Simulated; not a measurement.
# How the atoms sit in EuBr₃

EuBr₃ in the orthorhombic space group Cmcm; a = 4.039 Å, b = 13.078 Å and c = 8.932 Å. Cell and atoms were relaxed with PBEsol.

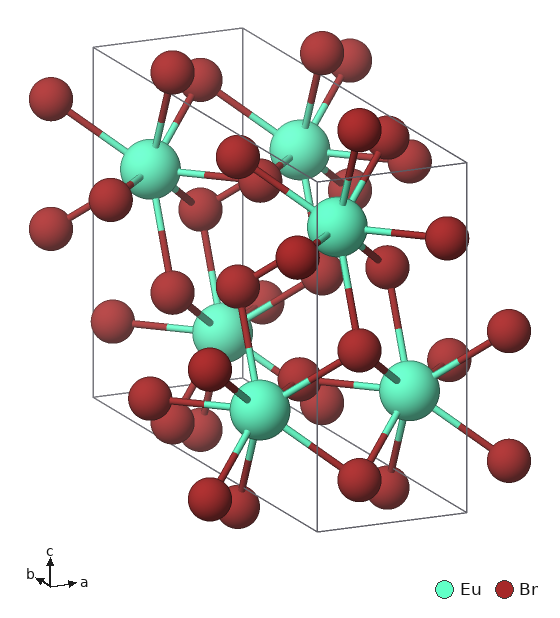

Thin lines mark the conventional cell. Atoms beyond the cell are drawn where they complete the neighbours of those inside.

Around each Eu lie eight Br, two at 2.87 Å and six at 2.98–3.09 Å. The bonds drawn link the atoms into layers; none run from one layer to the next.

With 4 formula units in a cell of 471.9 Å³ the density is 5.51 g/cm³. Whether EuBr₃ takes this structure at room conditions isn't tested here.

Measured cost: 6 min on 4 threads of Arm Neoverse V1, shared host (cell relaxation, PBEsol, spin-polarised, EuBr3, 8 atoms, k-mesh 10×10×5, cutoff 420 eV).
